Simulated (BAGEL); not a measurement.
**CH5N (methylamine), step by step**

Aim: the energy (HF/6-31G*), then a single-point energy (NEVPT2(2,2)/6-31G*) of CH5N (methylamine). 

The results are computed with BAGEL 1.2.2.

6 further runs of the same task are left out: 3 that didn't finish, 3 set aside as unsound or not needed.

**What was measured.**

NIST CCCBDB quotes, for the gas: dipole moment 1.31 D.

The runs below are set against these values where they give the same quantity.

**1. The system as given**

CH5N has 7 atoms, charge 0, and is taken as a singlet. SMILES: `CN`. Geometry: relaxed at PBE0-D4/def2-TZVP.

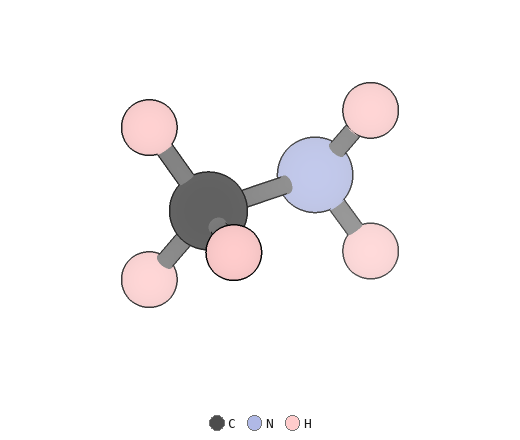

Viewed from a chosen angle; carbon dark grey, nitrogen light blue, hydrogen pink.

**2. The energy at HF/6-31G(d) (density fitting with svp-jkfit, spherical functions) (run 1)**

The input, input.json:

```json
{ "bagel": [

{
  "title": "molecule",
  "basis": "6-31gs.json",
  "df_basis": "svp-jkfit",
  "geometry": [
    { "atom": "C", "xyz": [    -0.89535224,    -0.26153810,    -0.53195790 ] },
    { "atom": "N", "xyz": [     1.51480446,     0.73869394,     0.32219830 ] },
    { "atom": "H", "xyz": [    -1.86024640,    -1.52387515,     0.80785792 ] },
    { "atom": "H", "xyz": [    -0.61831839,    -1.30523383,    -2.29129293 ] },
    { "atom": "H", "xyz": [    -2.17412991,     1.30258822,    -0.95525656 ] },
    { "atom": "H", "xyz": [     2.73632343,    -0.68143524,     0.70581271 ] },
    { "atom": "H", "xyz": [     1.29691904,     1.73061118,     1.94244948 ] }
  ]
},

{
  "title": "hf"
},

{
  "title": "print",
  "file": "orbitals.molden",
  "orbitals": true
}

]}
```

The basis set 6-31G* is read from a file made from the Basis Set Exchange's data (not shown).

Run with:

```console
BAGEL_NUM_THREADS=1 BAGEL input.json > input.out
```

Log:

```text
* using 1 threads per process

  ===============================================================
  ===============================================================

  *** Geometry ***

  { "atom" : "C", "xyz" : [     -0.895352,     -0.261538,     -0.531958 ] },
  { "atom" : "N", "xyz" : [      1.514804,      0.738694,      0.322198 ] },
  { "atom" : "H", "xyz" : [     -1.860246,     -1.523875,      0.807858 ] },
  { "atom" : "H", "xyz" : [     -0.618318,     -1.305234,     -2.291293 ] },
  { "atom" : "H", "xyz" : [     -2.174130,      1.302588,     -0.955257 ] },
  { "atom" : "H", "xyz" : [      2.736323,     -0.681435,      0.705813 ] },
  { "atom" : "H", "xyz" : [      1.296919,      1.730611,      1.942449 ] },

  Number of auxiliary basis functions:      242

  Since a DF basis is specified, we compute 2- and 3-index integrals:
    o Being stored without compression. Storage requirement is 0.003 GB

  Number of basis functions:       38
  Number of electrons      :       18

    * METHOD: MOLECULE                             0.05

  *** RHF ***

  === Nuclear Repulsion ===
    42.1408786101

      * DIIS with orbital gradients will be used.

  === RHF iteration (6-31gs.json) ===
      0        -95.09398821          0.03284474           0.00
      1        -95.18213041          0.01554894           0.00
      2        -95.20796699          0.00258880           0.00
      3        -95.20874439          0.00032856           0.00
      4        -95.20876174          0.00010660           0.00
      5        -95.20876438          0.00003086           0.00
      6        -95.20876479          0.00000856           0.00
      7        -95.20876483          0.00000206           0.00
      8        -95.20876483          0.00000043           0.00
      9        -95.20876483          0.00000016           0.00
     10        -95.20876483          0.00000005           0.00
     11        -95.20876483          0.00000001           0.00
     12        -95.20876483          0.00000000           0.01
    * SCF iteration converged.

    * Permanent dipole moment:
           (    0.191422,     0.345539,    -0.451198) a.u.

    * METHOD: HF                                   0.10

    * METHOD: PRINT                                0.00

  ===============================================================
```

Run time: 0.4 s. Hardware: 1 thread of Intel Xeon Platinum 8488C (Sapphire Rapids), shared host; peak memory 0.083 GiB.

**3. The energy at NEVPT2(2,2)/6-31G(d) (density fitting with svp-jkfit, spherical functions, 2 states averaged) (run 2)**

The input, job.json:

```json
{ "bagel": [

{
  "title": "molecule",
  "basis": "6-31gs.json",
  "df_basis": "svp-jkfit",
  "angstrom": false,
  "geometry": [
    { "atom": "C", "xyz": [ -0.89535224, -0.26153810, -0.53195790 ] },
    { "atom": "N", "xyz": [  1.51480446,  0.73869394,  0.32219830 ] },
    { "atom": "H", "xyz": [ -1.86024640, -1.52387515,  0.80785792 ] },
    { "atom": "H", "xyz": [ -0.61831839, -1.30523383, -2.29129293 ] },
    { "atom": "H", "xyz": [ -2.17412991,  1.30258822, -0.95525656 ] },
    { "atom": "H", "xyz": [  2.73632343, -0.68143524,  0.70581271 ] },
    { "atom": "H", "xyz": [  1.29691904,  1.73061118,  1.94244948 ] }
  ]
},
{ "title": "hf" },
{ "title": "casscf", "nstate": 2, "nact": 2, "nclosed": 8, "active": [6, 13], "maxiter": 200, "natocc": true },
{
  "title": "nevpt2",
  "nstate": 2,
  "nact": 2,
  "nclosed": 8,
  "active": [6, 13],
  "maxiter": 200,
  "natocc": true,
  "ncore": 2,
  "istate": 0
}

]}
```

The basis set 6-31G* is read from a file made from the Basis Set Exchange's data (not shown).

Run with:

```console
BAGEL_NUM_THREADS=1 BAGEL job.json > job.out
```

Log:

```text
* using 1 threads per process

  ===============================================================
  ===============================================================

  *** Geometry ***

  { "atom" : "C", "xyz" : [     -0.895352,     -0.261538,     -0.531958 ] },
  { "atom" : "N", "xyz" : [      1.514804,      0.738694,      0.322198 ] },
  { "atom" : "H", "xyz" : [     -1.860246,     -1.523875,      0.807858 ] },
  { "atom" : "H", "xyz" : [     -0.618318,     -1.305234,     -2.291293 ] },
  { "atom" : "H", "xyz" : [     -2.174130,      1.302588,     -0.955257 ] },
  { "atom" : "H", "xyz" : [      2.736323,     -0.681435,      0.705813 ] },
  { "atom" : "H", "xyz" : [      1.296919,      1.730611,      1.942449 ] },

  Number of auxiliary basis functions:      242

  Since a DF basis is specified, we compute 2- and 3-index integrals:
    o Being stored without compression. Storage requirement is 0.003 GB

  Number of basis functions:       38
  Number of electrons      :       18

    * METHOD: MOLECULE                             0.08

  *** RHF ***

  === Nuclear Repulsion ===
    42.1408786101

      * DIIS with orbital gradients will be used.

  === RHF iteration (6-31gs.json) ===
      0        -95.09398821          0.03284474           0.01
      1        -95.18213041          0.01554894           0.00
      2        -95.20796699          0.00258880           0.00
      3        -95.20874439          0.00032856           0.00
      4        -95.20876174          0.00010660           0.01
      5        -95.20876438          0.00003086           0.01
      6        -95.20876479          0.00000856           0.02
      7        -95.20876483          0.00000206           0.01
      8        -95.20876483          0.00000043           0.01
      9        -95.20876483          0.00000016           0.01
     10        -95.20876483          0.00000005           0.01
     11        -95.20876483          0.00000001           0.01
     12        -95.20876483          0.00000000           0.00
    * SCF iteration converged.

    * Permanent dipole moment:
           (    0.191422,     0.345539,    -0.451198) a.u.

    * METHOD: HF                                   0.18

  ---------------------------
      CASSCF calculation
  ---------------------------

    ==== Active orbitals : =====
         Orbital 6
         Orbital 13
    ============================

    * nstate   :      2
    * nclosed  :      8
    * nact     :      2
    * nvirt    :     28
  === CASSCF iteration (6-31gs.json) ===

    * Using the second-order algorithm

      0  0       -95.20953649     1.48e-02      0.00
      0  1       -94.53684153     0.00e+00      0.00

      1  0       -95.20557224     2.77e-03      0.05
      1  1       -94.56592473     0.00e+00      0.05

      2  0       -95.20538712     3.58e-03      0.06
      2  1       -94.58523934     0.00e+00      0.06

      3  0       -95.20366123     9.82e-03      0.05
      3  1       -94.68062085     0.00e+00      0.05

      4  0       -95.20051363     5.86e-03      0.06
      4  1       -94.79267238     0.00e+00      0.06

      5  0       -95.19793851     4.62e-03      0.05
      5  1       -94.90901961     0.00e+00      0.05

      6  0       -95.19853931     1.90e-04      0.05
      6  1       -94.91253948     0.00e+00      0.05

      7  0       -95.19863522     1.41e-05      0.06
      7  1       -94.91244985     0.00e+00      0.06

      8  0       -95.19863815     1.32e-06      0.04
      8  1       -94.91244695     0.00e+00      0.04

      9  0       -95.19863842     1.24e-07      0.04
      9  1       -94.91244669     0.00e+00      0.04

     10  0       -95.19863844     1.16e-08      0.05
     10  1       -94.91244666     0.00e+00      0.05

     11  0       -95.19863845     1.03e-09      0.05
     11  1       -94.91244666     0.00e+00      0.05

    * Second-order optimization converged. *

     guess   0:   closed 1.                   open ..
     guess   1:   closed ..                   open 11

  === FCI iteration ===

      0  0       -95.19846658     5.92e-03      0.00
      0  1       -94.91244648     1.54e-04      0.00

      1  0 *     -95.19863845     3.33e-16      0.00
      1  1 *     -94.91244666     1.06e-16      0.00

     * ci vector, state   0, <S^2> = 0.0000
       2.     0.9990960505

     * ci vector, state   1, <S^2> = 0.0000
       ab     0.7065421786
       ba     0.7065421786

    * METHOD: CASSCF                               0.57

    * freezing 2 orbitals

  === DF-NEVPT2 calculation ===

    * 3-index integral transformation done
    * assembly done

      NEVPT2 state 0 correlation energy:   -0.3096617224      0.04

          (+0)     -0.1938647932
          (+0)'    -0.0170432358
          (+1)     -0.0155820929
          (+1)'    -0.0015670234
          (+2)     -0.0014248912
          (-1)     -0.0640528425
          (-1)'    -0.0033711688
          (-2)     -0.0127556747

      NEVPT2 state 0 total energy:        -95.5083001695

    * METHOD: NEVPT2                               0.06

  ===============================================================
```

Wall time 1.2 s (1 thread of Intel Xeon Platinum 8488C (Sapphire Rapids), shared host); peak memory 0.14 GiB.

**4. Summary of results**

| quantity | value |
| --- | --- |
| run 1, HF/6-31G*: total energy | -95.20876 Eh |
| run 1, HF/6-31G*: dipole moment | 1.52 D |
| run 1, HF/6-31G*: HOMO energy | -10.45 eV |
| run 1, HF/6-31G*: LUMO energy | 6.23 eV |
| run 1, HF/6-31G*: HOMO–LUMO gap | 16.68 eV |
| run 2, NEVPT2(2,2)/6-31G*: energy of root 0 | -95.50830 Eh |

In words: At HF/6-31G*: Experiment gives 1.31 D for the dipole moment (NIST CCCBDB), so the computed value is 0.21 D (16 %) too high.
